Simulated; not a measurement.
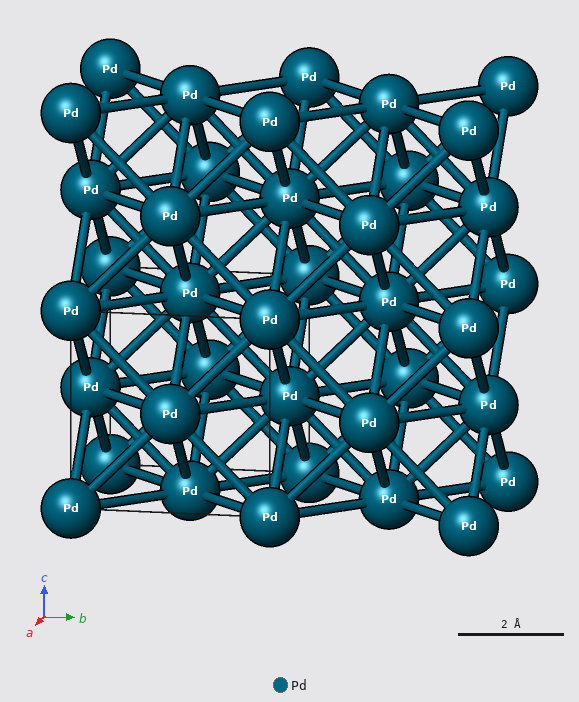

The structure (ball-and-stick view of the cell 4 times as large as that of the calculation, set on its symmetry axes, repeated 1 × 2 × 2, seen slightly off an axis). An atom can appear more than once, as a periodic image. Near neighbours in the periodic cell (some may lie outside the picture): Pd has 12 Pd at 2.75 Å.

## Single-point calculation of Pd

System: Pd (Fm-3m, 1 atom in the cell).
Method: DFT, PBEsol, plane waves, PAW, no spin polarisation.

The structure derives from an entry of the Crystallography Open Database.

**What the program printed**
```
Pd: output.efg is read without spin–orbit coupling, which moves field gradients at and beside such atoms by some per cent and up to a factor of two; PAW files take it under magnetization.noncollinear and magnetization.spin_orbit
Engine: dft, aarch64-unknown-linux-gnu
Pseudopotentials: kind: paw
Pseudopotential: Pd, paw, valence charge 18, recommended cutoff 420 eV (normal), Pd.paw
Functional definition: PBEsol
  exchange = pbesol_x
  correlation = pbesol_c
Crystal: 1 atoms, lattice volume = 14.714 Å³
Basis set: ecut = 420 eV, 283 PW (Γ), exchange–correlation on 40×40×40 points (8 copies of the dense FFT grid, shifted against one another)
Bands: 13, of which v1, the nominal top of the filled ones, is band 9 counted from 1 (8 counted from 0)
Symmetry: 48 space group operations
Space group: Fm-3m (ITA 225), of the structure as read, at distance tolerance 2.5e-5 Å
k-points: 195 of 5832
Non-local potential: Pd, projectors of the file, l = 0: 2, l = 1: 2, l = 2: 2, l = 3: 1
PAW form: soft (Blöchl's): semilocal exchange-correlation on the pseudo side does not see the compensation charge
PAW frozen core: Pd, regenerated for the run's functional, and the local potential with it (the file was generated under x = pbe(κ = 0.804, μ = 0.2195149727645171), c = pbe(β = 0.06672455060314922))
PAW one-centre angular grid: Pd, 590 points (default); XC on 64 Gauss nodes
Initial density: superposition of atomic densities (neutral atoms: chi_scale 0, normalization atom), corrected by the library's trained network
Initial wavefunctions: pseudopotential atomic-orbital guess
Functional: x = pbesol(κ = 0.804, μ = 0.12345679012345678), c = pbesol(β = 0.046)
SCF iter   1: F=—  HF=-6906.661065 eV  |F-HF|=—  |Δ(HF+E_count)|=         —  Δρ=9.98e-3  dr2=1.20e-2  ethr=1.77e-3  ⟨swp⟩=5.4  Hψ=14786  notcnv=0
preconditioner: auto → none  [metal: Δε(μ)=0.003 eV  Ē_g=14.203 eV  σ=0.050 eV  W_gap=0.01  n_scr=8 (ndim 8)  ℏωp=30.6 eV  f_vac=0.000  D(μ)=2.24/eV (n_scr^D=26)  sad-step TF]
SCF iter   2: F=—  HF=-6906.657915 eV  |F-HF|=—  |Δ(HF+E_count)|=   3.15e-3  Δρ=2.65e-3  dr2=6.54e-4  ethr=6.68e-5  ⟨swp⟩=2.1  Hψ=4794  notcnv=0
SCF iter   3: F=—  HF=-6906.657751 eV  |F-HF|=—  |Δ(HF+E_count)|=   1.64e-4  Δρ=6.22e-4  dr2=1.25e-5  ethr=3.63e-6  ⟨swp⟩=2.3  Hψ=3310  notcnv=0
SCF iter   4: F=—  HF=-6906.657756 eV  |F-HF|=—  |Δ(HF+E_count)|=   5.01e-6  Δρ=6.88e-5  dr2=3.68e-7  ethr=6.95e-8  ⟨swp⟩=2.3  Hψ=3485  notcnv=0
iter 5 did not close the SCF: its close was put off for the readings that it lacked (scf_convergence_deferred on its scf_iter line)
SCF iter   5: F=-6906.657757 eV  HF=-6906.657757 eV  |F-HF|=2.06e-9  |Δ(HF+E_count)|=   1.84e-7  Δρ=7.09e-6  dr2=2.57e-9  ethr=2.05e-9  ⟨swp⟩=2.0  Hψ=4106  notcnv=0
SCF iter   6: F=-6906.657757 eV  HF=-6906.657757 eV  |F-HF|=2.73e-11  |Δ(HF+E_count)|=  8.46e-10  Δρ=6.83e-7  dr2=3.55e-11  ethr=1.43e-11  ⟨swp⟩=1.8  Hψ=7583  notcnv=0
SCF 1 converged in 6 iterations: F = -6906.657757 eV  dr2 = 3.55e-11
  greatest PAW one-centre occupation: 0.999 electrons in one spin orbital (limit 2), on the Pd atom at site 0 (counted from 0), in its partial waves of l = 0
NSCF: frozen V_eff on 36 k-points
SCF converged after 6 iterations
Free energy (F): -6906.657757 eV
Harris-Foulkes:  -6906.657757 eV  (|F-HF|=2.73e-11)
Internal energy: -6906.639698 eV  (E = F + TS)
E sigma→0 (E₀):  -6906.648727 eV
Entropy (-TS):   -0.018058 eV (-18.058 meV/atom)
Fermi energy:    19.727777 eV
--- Per-component energies (eV) ---
  E_band       = -138.182859
  E_kinetic    = 513.326958
  E_local      = -1744.854046  (includes V_loc(G=0)·N_el)
  E_nonlocal   = 219.200290
  E_hartree    = 707.387812
  E_xc         = -167.686689
  E_vxc        = -211.179993  (∫ρ·V_xc dr)
  E_paw        = -3684.740212  (= ΣΔE_a)
  E_vpaw       = -329.452207  (= ΣTr[D̂ρ^β])
  E_aug_tail   = 0.000230  (compensation charges beyond the density's cutoff)
  E_ewald      = -2749.576566
  E_core_change = 0.302524  (= ΣΔE_core)
  E_smearing   = -0.018058  (= −TS)
  E_closure    = -0.000000  (closes the sum)
  Σ components = -6906.657757   (vs F -6906.657757, Δ=0.00e0)
--- Forces (eV/Å), atoms counted from 1 ---
  atom   1  Pd    -0.00000000     0.00000000     0.00000000
  max |Σ_I F_I| component: 7.19e-32 eV/Å
--- Stress (GPa, compression-positive) ---
       -2.212210      -0.000000       0.000000
       -0.000000      -2.212210       0.000000
        0.000000      -0.000000      -2.212210
  P = ⅓ Tr σ = -2.2122 GPa (-22.122 kbar)
--- PAW observables at the nuclei: V_zz in 10²¹ V/m², potentials from the cell's mean, atoms counted from 1 ---
  atom   1  Pd V_zz =    -0.000000   η = 0.0000   by run symmetry: forbidden
            electrostatic potential = -7255.573887 V   contact ρ = 864348.875107 e/Å³
--- Band table (eV; the first three rows and the last of 195) ---
  k-point 0: bands = ["-64.3614", "-29.8750", "-29.8750", "-29.8750", "12.4482", "16.8509", "16.8509", "16.8509", "18.4915", "18.4915", "36.6591", "41.3742", "41.3742"]
  k-point 1: bands = ["-64.3597", "-29.8879", "-29.8768", "-29.8768", "12.5613", "16.8099", "16.8906", "16.8906", "18.4721", "18.4721", "36.7811", "40.6534", "41.5062"]
  k-point 2: bands = ["-64.3549", "-29.9248", "-29.8821", "-29.8821", "12.8883", "16.7073", "16.9942", "16.9942", "18.4313", "18.4313", "37.0602", "39.1630", "41.8823"]
  k-point 194: bands = ["-64.2875", "-30.1724", "-30.1309", "-30.0345", "15.2997", "15.9363", "16.6852", "18.4408", "20.0214", "27.8150", "29.2976", "30.0059", "31.3225"]
```

This output came from the following input.

**The input**
```yaml
crystal:
  lattice:
    - [0.0, 1.9449, 1.9449]
    - [1.9449, 0.0, 1.9449]
    - [1.9449, 1.9449, 0.0]
  atoms:
    - { symbol: Pd, position: [0.0, 0.0, 0.0] }
kpoints:
  mp_grid: { grid: [18, 18, 18] }
  band_path:
    path:
      - [0.0, 0.0, 0.0]
      - [0.5, 0.0, 0.5]
      - [0.625, 0.25, 0.625]
      - [0.375, 0.375, 0.75]
      - [0.0, 0.0, 0.0]
      - [0.5, 0.5, 0.5]
      - [0.5, 0.25, 0.75]
      - [0.5, 0.0, 0.5]
    npoints: 5
scf:
  occupations: { method: fermi_dirac, width: 0.05 }
  lower_state_search: light
hamiltonian:
  xc: pbesol
  pseudopotentials: { kind: paw }
output:
  forces: true
  stress: true
  eigenvalues: true
  efg: { contact_densities: true }
```

Launched with:
```bash
dft run input.yaml --threads 1 --pin off --max-ram 2048MiB --backend cpu --events-out ev --progress --plain --runs-dir out
```

**Key numbers**

```tsv
quantity	value
outcome	converged
space group (tolerance 0.01 Å)	Fm-3m (225)
electrons treated	18
free energy	−6906.6578 eV
Fermi energy	19.728 eV
pressure	−2.21 GPa
largest force (length of the vector)	under 0.001 eV/Å
hardware	1 thread of Arm Neoverse V1, 24 GiB of memory available, shared host
wall time	3.7 s
peak memory	0.34 GiB
```

**Remarks**

Settings chosen away from the usual ones: scf.lower_state_search = "light". The program warns: the field gradients leave out spin–orbit coupling.
